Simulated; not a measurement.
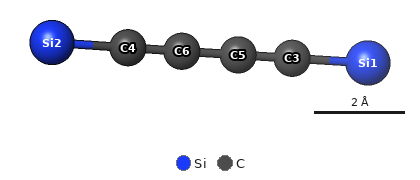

*The structure as given in the input (ball-and-stick view, seen at a tilt; atoms are numbered from 1 in the order of the input).*

Bond lengths as drawn: C–C 1.27 to 1.33 Å and C–Si 1.79 Å.

**Single-point calculation of C4Si2 (charge +1)**

- system: C4Si2, charge +1, multiplicity 2
- method: UHF-CCSD(T), frozen core/def2-TZVPP

The geometry comes from this level: PBE-D4/def2-SVP.

## Output
```
Functional definition: HF
  name "HF"
  cite "Fock, Z. Phys. 61, 126 (1930) doi:10.1007/BF01340294"
  parent pbe
  exchange = exact_x
  correlation = 0
these checks for a lower state are left out or cut short: starts, cluster_reference
1294 factors; integrals over basis functions are off by at most 1.2e-3 eV
mean field evaluation 1: about -19834.1417 eV, gradient 2.2e1 eV
mean field evaluation 2: about -19835.1356 eV, gradient 1.3e0 eV
mean field evaluation 4: about -19835.5542 eV, gradient 1.1e0 eV
mean field evaluation 8: about -19835.8817 eV, gradient 1.4e0 eV
mean field evaluation 16: about -19835.9397 eV, gradient 1.9e-6 eV
mean field evaluation 32: about -19835.9397 eV, gradient 1.8e-5 eV
mean field -19835.93973485 eV, -728.9573399728 hartree, gradient 8.7e-9 eV, S^2 1.765934; 0 other end points of the search recorded, 0 dependent functions left out
14 core orbitals not correlated: weight in the atoms' cores, before any rotation towards them, 1.000 or more for the frozen orbitals, at most 0.000 for the correlated occupied ones
reference -19835.93973485 eV, -728.9573399728 hartree; 12, 11 occupied and 182, 183 virtual orbitals, 1294 factors
second order -17.87999170 eV of doubles, -0.00000000 eV of singles
cycle   1  -18.28502484 eV  change   -4.1e-1 eV  update   1.9e-1
cycle   2  -19.20749275 eV  change   -9.2e-1 eV  update   8.2e-2
cycle   3  -19.64532121 eV  change   -4.4e-1 eV  update   8.0e-2
cycle   4  -19.79877843 eV  change   -1.5e-1 eV  update   4.7e-2
cycle   5  -19.89089415 eV  change   -9.2e-2 eV  update   3.4e-2
cycle   6  -19.94220384 eV  change   -5.1e-2 eV  update   1.7e-2
cycle   7  -19.96380811 eV  change   -2.2e-2 eV  update   9.8e-3
cycle   8  -19.97484275 eV  change   -1.1e-2 eV  update   4.7e-3
cycle   9  -19.97935962 eV  change   -4.5e-3 eV  update   2.6e-3
cycle  10  -19.97909250 eV  change    2.7e-4 eV  update   1.3e-3
cycle  11  -19.97958540 eV  change   -4.9e-4 eV  update   8.1e-4
cycle  12  -19.97980472 eV  change   -2.2e-4 eV  update   5.1e-4
cycle  13  -19.98029723 eV  change   -4.9e-4 eV  update   3.5e-4
cycle  14  -19.98013194 eV  change    1.7e-4 eV  update   2.2e-4
cycle  15  -19.98023261 eV  change   -1.0e-4 eV  update   1.4e-4
cycle  16  -19.98003530 eV  change    2.0e-4 eV  update   7.6e-5
cycle  17  -19.97994874 eV  change    8.7e-5 eV  update   4.3e-5
cycle  18  -19.97994617 eV  change    2.6e-6 eV  update   2.2e-5
cycle  19  -19.97996264 eV  change   -1.6e-5 eV  update   1.3e-5
cycle  20  -19.97998389 eV  change   -2.1e-5 eV  update   8.3e-6
cycle  21  -19.98000115 eV  change   -1.7e-5 eV  update   5.2e-6
```

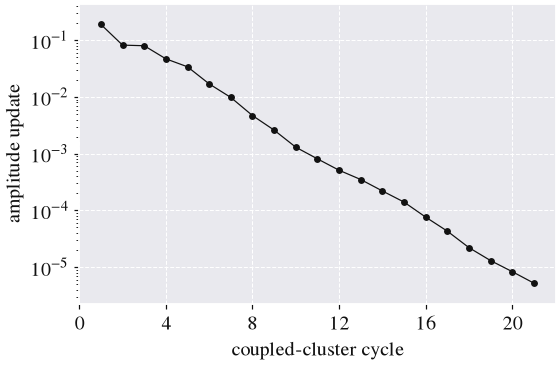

*Convergence of the coupled-cluster equations: amplitude update against the coupled-cluster cycle.*

The residual falls at every step.

```
perturbative correction -1.45285975 eV, -0.0533916108 hartree
Total energy: -19857.37259575 eV, -729.7449830831 hartree
Checks for a lower state left out: starts, cluster_reference
```

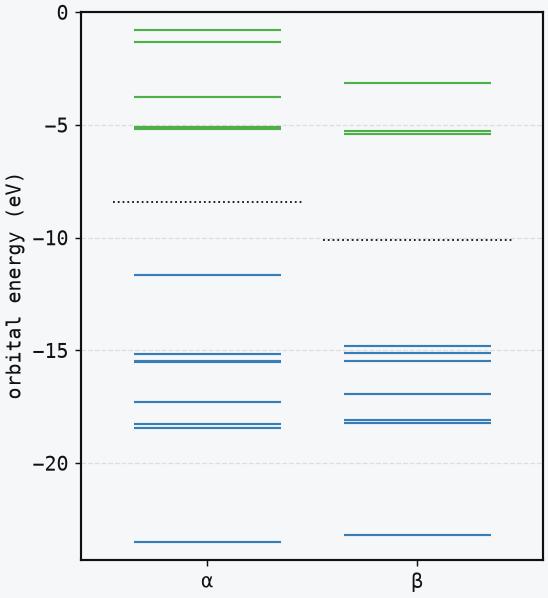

*Orbital energies near the frontier for α and β spins; the dotted line parts filled from empty levels, and levels within 0.02 eV of each other stand side by side.*

α: highest filled −11.68 eV, lowest empty −5.17 eV, 6.51 eV apart; β: highest filled −14.79 eV, lowest empty −5.40 eV, 9.39 eV apart.

This output came from the following input.

## Input
```yaml
crystal:
  periodic: [false, false, false]
  atoms:
    - {symbol: Si, position_ang: [0.460767, -0.594789, -3.645440]}
    - {symbol: Si, position_ang: [-0.466892, 0.588501, 3.645673]}
    - {symbol: C, position_ang: [0.242075, -0.307575, -1.896355]}
    - {symbol: C, position_ang: [-0.239905, 0.309828, 1.896265]}
    - {symbol: C, position_ang: [0.084584, -0.103992, -0.650660]}
    - {symbol: C, position_ang: [-0.080639, 0.108026, 0.650507]}
basis:
  gaussian: {orbitals: def2-TZVPP, initial_orbitals: start.molden}
total_charge: 1
magnetization: {spin_polarized: true, initial_magnetization: 1}
correlation: {method: ccsd_t}
scf: {omitted_lower_state_checks: [starts, cluster_reference]}
output: {orbitals: {seedname: orbitals}}
```

Launched with:
```bash
dft run in.yaml --threads 4 --pin off --events-out ev --progress --plain --max-ram 8704MiB
```

## Key numbers

| quantity | value |
| --- | --- |
| outcome | converged |
| total energy | −19857.3726 eV |
| mean-field energy | −19835.9397 eV |
| CCSD correlation | −19.9800 eV |
| (T) correction | −1.4529 eV |
| T1 diagnostic | 0.079 |
| ⟨S²⟩ | 1.766 |
| SCF solution under orbital rotations | stable |
| HOMO (either spin) | −11.68 eV |
| LUMO (either spin) | −5.40 eV |
| hardware | 4 threads of Arm Neoverse V2, 23 GiB of memory available, shared host |
| wall time | 3.8 min (CPU time 15 min) |
| peak memory | 6.7 GiB |

## Remarks

⟨S²⟩ is 1.77 against 0.75 for a pure state: the solution is spin-contaminated.
